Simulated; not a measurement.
# Single-point calculation of Li$_{2}$MnO$_{2}$

Li$_{2}$MnO$_{2}$ (P-3m1, 5 atoms in the cell), computed with DFT PBE+U, scalar-relativistic, plane waves, PAW, Ueff = 3.9 eV on Mn d, spin-polarised.

The structure derives from an entry of the Crystallography Open Database. Figures and captions count atoms from 1; the log counts them from 0 in places.

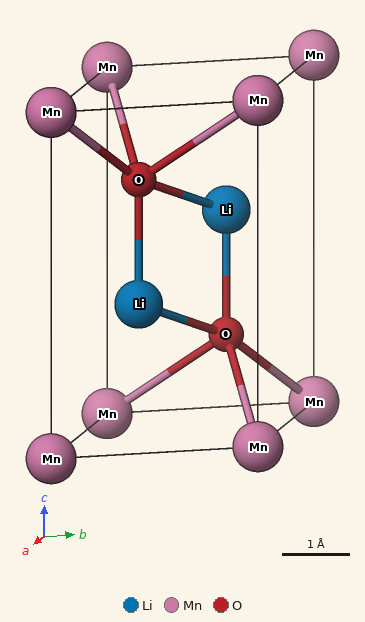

*The structure as given in the input (ball-and-stick view of the cell of the calculation, seen slightly off an axis).*

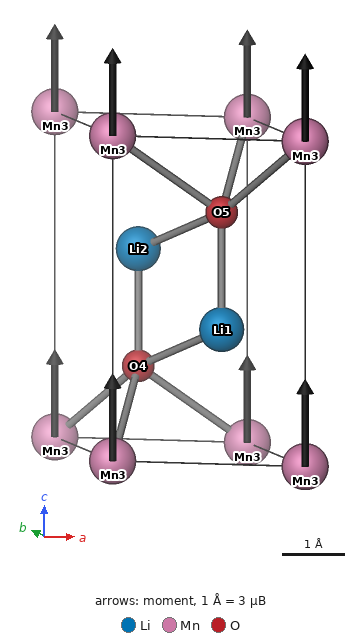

*Magnetic moments of the sites as black arrows (ball-and-stick view of the cell of the calculation, seen slightly off an axis; atoms are numbered from 1 in the order of the input); small moments hardly show. The run is collinear, so the axis drawn is arbitrary.*

Site moments: Mn3 (4.30 μB); O4, O5 (0.08 μB). They are counted near the atoms and needn't add up to the moment of the cell.

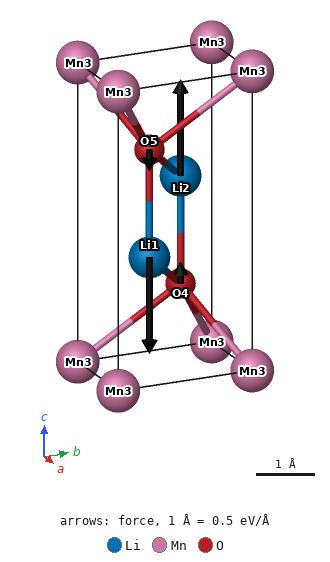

*Forces on the atoms as black arrows (ball-and-stick view of the cell of the calculation, seen slightly off an axis; atoms are numbered from 1 in the order of the input).*

The largest act on Li1, Li2 (0.86 eV/Å). The geometry is not a stationary point of this energy.

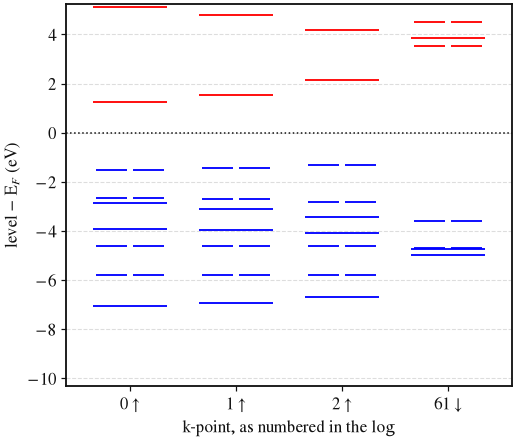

*Kohn–Sham levels near the Fermi level (dotted) at the few k-points that the log prints; levels within 0.02 eV of each other stand side by side.*

Among these points the highest filled and lowest empty levels are 2.56 eV apart; the gap on the full mesh, 2.50 eV, has an edge at a point that isn't printed.

The input that produced these results follows, with the program's output.

Input:
```yaml
crystal:
  lattice:
    - [3.195, 0.0, 0.0]
    - [-1.5975, 2.7669511651, 0.0]
    - [0.0, 0.0, 5.303]
  atoms:
    - { symbol: Li, position: [0.6666666667, 0.3333333333, 0.391] }
    - { symbol: Li, position: [0.3333333333, 0.6666666667, 0.609] }
    - { symbol: Mn, position: [0.0, 0.0, 0.0], spin: 4.3 }
    - { symbol: O, position: [0.3333333333, 0.6666666667, 0.249], spin: 0.08 }
    - { symbol: O, position: [0.6666666667, 0.3333333333, 0.751], spin: 0.08 }
magnetization:
  spin_polarized: true
basis:
  ecutwfc: 420
  fft_grid_basis: typed
kpoints:
  mp_grid: { grid: [9, 9, 6] }
hamiltonian:
  xc: pbe
  hubbard: { sites: [{ species: Mn, l: d, u_eff: 3.9 }] }
  pseudopotentials: { kind: paw }
scf:
  occupations: { method: gaussian, width: 0.05 }
  n_extra_bands: 10
output:
  forces: true
  stress: false
  eigenvalues: true
  bader: false
  write_density: false
  volumetric_format: npy
  populations: true
  band_densities:
    - { e_range: [-1.85, -1.24] }
    - { e_range: [1.24, 1.85] }
    - { e_range: [-2.23, -1.22] }
    - { e_range: [-7.09, -2.47] }
    - { e_range: [-18.69, -17.79] }
  dos:
    e_range: [-30, 8]
    de: 0.02
    method: { smearing: { sigma: 0.03, scheme: gaussian } }
    projected: { site_lists: { Li: [Li], Mn: [Mn], O: [O] } }
checkpoint:
  read: start.run
  write: ck
  compress: false
  write_wavefunctions: false
  write_every: 100000
```

Launch command:
```bash
dft run input.yaml --threads 2 --pin off --max-ram 4096MiB --backend cpu --events-out ev --progress --plain --runs-dir out
```

What the program printed:
```
Warning: checkpoint.read: spin seed differs: saved df31991268bc…, current 1d983dbba716…; the loaded state replaces the seed-built initial guess (but the starting_ns of a DFT+U solve that opens without the state's occupation matrices), so the run may converge into the producing seed's basin, or, where the symmetry group that follows from this deck's starting moments and starting_ns does not hold the saved magnetisation, lose that magnetisation at its first build. Where atoms have moved since the state was saved, this difference can also decide whether moments are moved with them. A self-consistent run of this deck without the state starts from its starting moments and, under a DFT+U term, its starting_ns
Li: projections on atomic orbitals take those of the free atom 1s2 2s1, of charge +0.00 (hamiltonian.pseudopotentials.projection_atoms); the dataset's partial waves leave at most 8.9e-11 of an orbital's norm unspanned inside its sphere
Mn: projections on atomic orbitals take those of the free atom [Ne] 3s2 3p6 3d5 4s2, of charge +0.00 (hamiltonian.pseudopotentials.projection_atoms); the dataset's partial waves leave at most 9.0e-7 of an orbital's norm unspanned inside its sphere
O: projections on atomic orbitals take those of the free atom [He] 2s2 2p4, of charge +0.00 (hamiltonian.pseudopotentials.projection_atoms); the dataset's partial waves leave at most 1.9e-8 of an orbital's norm unspanned inside its sphere
scf.n_extra_bands = 10 over 17 filled bands (N_el = 33.0): the run solves 27 bands
Engine: dft, aarch64-unknown-linux-gnu
Pseudopotentials: kind: paw
Pseudopotential: Li, paw, valence charge 3, recommended cutoff 420 eV (normal), Li.paw
Pseudopotential: Mn, paw, valence charge 15, recommended cutoff 420 eV (normal), Mn.paw
Pseudopotential: O, paw, valence charge 6, recommended cutoff 420 eV (normal), O.paw
Functional definition: PBE
  parameter kappa = 0.804
  parameter beta = 0.06672455060314922
  exchange = pbe_x(kappa = kappa, mu = beta*pi^2/3)
  correlation = pbe_c(beta = beta)
Crystal: 5 atoms, lattice volume = 46.881 Å³
Basis set: ecut = 420 eV, 917 PW (Γ), exchange–correlation on 48×48×72 points (8 copies of the dense FFT grid, shifted against one another)
Bands: 27, of which v1, the nominal top of the filled ones, is band 17 counted from 1 (16 counted from 0)
Symmetry: 12 space group operations
Space group: P-3m1 (ITA 164), of the structure as read, at distance tolerance 3.6e-5 Å
Magnetic group: BNS 164.85 (UNI 1315), of the structure as read, at distance tolerance 3.6e-5 Å
k-points: 62 of 486
Non-local potential: Li, projectors of the file, l = 0: 3, l = 1: 2, l = 2: 1
Non-local potential: Mn, projectors of the file, l = 0: 3, l = 1: 2, l = 2: 3, l = 3: 1
Non-local potential: O, projectors of the file, l = 0: 2, l = 1: 2, l = 2: 1
PAW form: soft (Blöchl's): semilocal exchange-correlation on the pseudo side does not see the compensation charge
PAW one-centre angular grid: Li, 110 points (default); XC on 64 Gauss nodes
PAW one-centre angular grid: Mn, 590 points (default); XC on 64 Gauss nodes
PAW one-centre angular grid: O, 110 points (default); XC on 64 Gauss nodes
Initial density: read from a saved state, or passed on in memory by an earlier SCF of this step, an earlier step, the calling program or the single point that the run made first
Stability of the state it starts from, as read at its close in the collinear treatment: not read negative (Ritz values of 1 − χ₀K, real part plus size of imaginary part, from 0.89 to 0.93, by its mixing steps under the symmetry group of the SCF that read it); its run was given moments
Starting moments: Σ|m| = 4.46 μB on 3 of 5 sites; this step starts from the density that it was given
Initial wavefunctions: pseudopotential atomic-orbital guess
Functional: x = pbe(κ = 0.804, μ = 0.2195149727645171), c = pbe(β = 0.06672455060314922)
iter 1 solved again at ethr=1.70e-8 eV; its pass at ethr=3.10e-3 eV (dr2=5.60e-6 eV) is discarded
SCF iter   1: F=—  HF=-5445.375710 eV  |F-HF|=—  |Δ(HF+E_count)|=         —  Δρ=2.66e-6 (↑2.66e-6 ↓1.82e-6)  dr2=1.13e-8  dr2_m=5.84e-10  M=5.000 μB ∫|m|=5.001 μB  β_m=0.30  ethr=1.70e-8  ⟨swp⟩=3.0  Hψ=22815  notcnv=0
preconditioner: auto → Resta (q_TF=auto, 2.573 Å⁻¹)  ε∞=3.8  [insulator: Δε(μ)=2.503 eV  Ē_g=14.894 eV  σ=0.050 eV  W_gap=1.00  n_scr=22 (ndim 8)  ℏωp=24.9 eV  f_vac=0.013  D(μ)=0.00/eV (n_scr^D=0)  ε∞_Penn≈3.8]
spin=Collinear: Resta preconditioning applied to the charge; magnetization (m = ρ↑ − ρ↓) channel mixes plain (no charge-response kernel on spin).
SCF iter   2: F=-5445.375710 eV  HF=-5445.375710 eV  |F-HF|=4.04e-9  |Δ(HF+E_count)|=   2.31e-9  Δρ=1.86e-6 (↑1.86e-6 ↓1.49e-6)  dr2=7.01e-9  dr2_m=2.68e-10  M=5.000 μB ∫|m|=5.001 μB  ethr=3.41e-11  ⟨swp⟩=4.7  Hψ=9705  notcnv=0
SCF 1 converged in 2 iterations: F = -5445.375710 eV  dr2 = 7.01e-9
  greatest PAW one-centre occupation: 1.004 electrons in one spin orbital (limit 2), on the Mn atom at site 2 (counted from 0), in its partial waves of l = 1
SCF converged after 2 iterations
Magnetization: 5.0000 μB (19.0000 up, 14.0000 down)
Absolute magnetization: 5.0008 μB (∫|ρ↑−ρ↓|, with the PAW one-centre terms)
Spin contamination: 0.0055 ħ² per cell (⟨S²⟩ above its minimum at these occupations)
Per-site moments (μB) at R_I (Å): [(0.004108214808201308, 0.7874954999999999), (0.004108214808201285, 0.7874955), (4.302643945177227, 0.9357710724086443), (0.08139693272887415, 0.7874955), (0.08139693272887429, 0.7874954999999999)]
Free energy (F): -5445.375710 eV
Harris-Foulkes:  -5445.375710 eV  (|F-HF|=4.04e-9)
Internal energy: -5445.375710 eV  (E = F + TS)
E sigma→0 (E₀):  -5445.375710 eV
Fermi energy:    8.922273 eV
--- Per-component energies (eV) ---
  E_band       = -475.190671
  E_kinetic    = 695.787136
  E_local      = -3274.462052  (includes V_loc(G=0)·N_el)
  E_nonlocal   = 285.271330
  E_hartree    = 1297.639652
  E_xc         = -281.936769
  E_vxc        = -360.347426  (∫ρ·V_xc dr)
  E_hubbard    = 0.510761  (on-site DFT+U / exact-exchange correction)
  E_vhub       = -9.229681  (the Hubbard potential's part of the band-sum identity)
  E_paw        = -1666.474331  (= ΣΔE_a)
  E_vpaw       = -407.491851  (= ΣTr[D̂ρ^β])
  E_aug_tail   = 0.004950  (compensation charges beyond the density's cutoff)
  E_ewald      = -2501.716387
  E_smearing   = -0.000000  (= −TS)
  E_closure    = -0.000000  (closes the sum)
  Σ components = -5445.375710   (vs F -5445.375710, Δ=0.00e0)
--- Forces (eV/Å), atoms counted from 1 ---
  atom   1  Li     0.00000000    -0.00000000    -0.85776881
  atom   2  Li     0.00000000     0.00000000     0.85776881
  atom   3  Mn     0.00000000     0.00000000     0.00000000
  atom   4  O     -0.00000000    -0.00000000     0.19575449
  atom   5  O     -0.00000000     0.00000000    -0.19575449
  max |Σ_I F_I| component: 2.78e-17 eV/Å
--- Band table (eV; the first three rows and the last of 124) ---
  k-point 0 ↑: bands = ["-72.6738", "-41.4303", "-41.4167", "-41.4167", "-36.5303", "-36.2582", "-9.7371", "-9.2108", "1.8627", "3.1157", "3.1157", "4.3283", "4.3283", "5.0027", "6.0459", "6.2751", "6.2751", "7.4244", "7.4244", "10.1732", "14.0219", "16.3779", "20.0164", "20.0164", "20.9522", "20.9522", "21.5056"]
  k-point 1 ↑: bands = ["-72.6737", "-41.4303", "-41.4167", "-41.4167", "-36.5300", "-36.2583", "-9.7267", "-9.2265", "1.9747", "3.1250", "3.1250", "4.3262", "4.3262", "4.9762", "5.8324", "6.2069", "6.2069", "7.4937", "7.4937", "10.4497", "13.7248", "16.4049", "19.8917", "19.8917", "21.0410", "21.0410", "21.4946"]
  k-point 2 ↑: bands = ["-72.6736", "-41.4304", "-41.4167", "-41.4167", "-36.5295", "-36.2587", "-9.7038", "-9.2600", "2.2374", "3.1442", "3.1442", "4.3221", "4.3221", "4.8395", "5.4921", "6.0888", "6.0888", "7.6158", "7.6158", "11.0657", "13.1010", "16.3604", "19.6994", "19.6994", "21.1372", "21.1372", "21.6284"]
  k-point 61 ↓: bands = ["-67.6333", "-36.5121", "-36.5121", "-36.4807", "-36.3722", "-36.3722", "-8.9100", "-8.9100", "3.9649", "4.1780", "4.2371", "4.2371", "5.3196", "5.3196", "12.4464", "12.4464", "12.7751", "13.4354", "13.4354", "14.3930", "16.5056", "16.5056", "17.7617", "20.0008", "20.0008", "22.0073", "23.3626"]
Occupation matrices written to [file]
--- Löwdin populations: 5 sites ---
  site symbol       q [e]    m [muB]
     0     Li      2.2953     0.0074
     1     Li      2.2953     0.0074
     2     Mn     13.7329     4.7407
     3      O      7.1961     0.1118
     4      O      7.1961     0.1118
  spilling = 0.008612 (of n_electrons = 33.000000)
--- Band densities, each state counted as filled ---
  window                                       electrons  max residual (eV)  cut levels
  e_range: [-1.85, -1.24]            1.641975 + 0.000000             4.7e-6           0
  e_range: [1.24, 1.85]              0.018519 + 0.000000             3.9e-5           0
  e_range: [-2.23, -1.22]            2.000000 + 0.000000             4.7e-6           0
  e_range: [-7.09, -2.47]            9.000000 + 6.000000             4.7e-6           0
  e_range: [-18.69, -17.79]          2.000000 + 2.000000             4.4e-6           0
```

Summary:

- outcome: converged
- space group (tolerance 0.01 Å): P-3m1 (164)
- electrons treated: 33
- free energy: −5445.3757 eV
- Fermi energy: 8.922 eV
- gap on the k-point mesh: 2.50 eV
- net moment of the cell: 5.00 μB
- integrated absolute moment: 5.00 μB
- largest force (length of the vector): 0.858 eV/Å
- hardware: 2 threads of Arm Neoverse N1, 98 GiB of memory available, shared host
- wall time: 8.1 s (CPU time 14 s)
- peak memory: 0.45 GiB

The program warns: the state was not tested for a lower one.
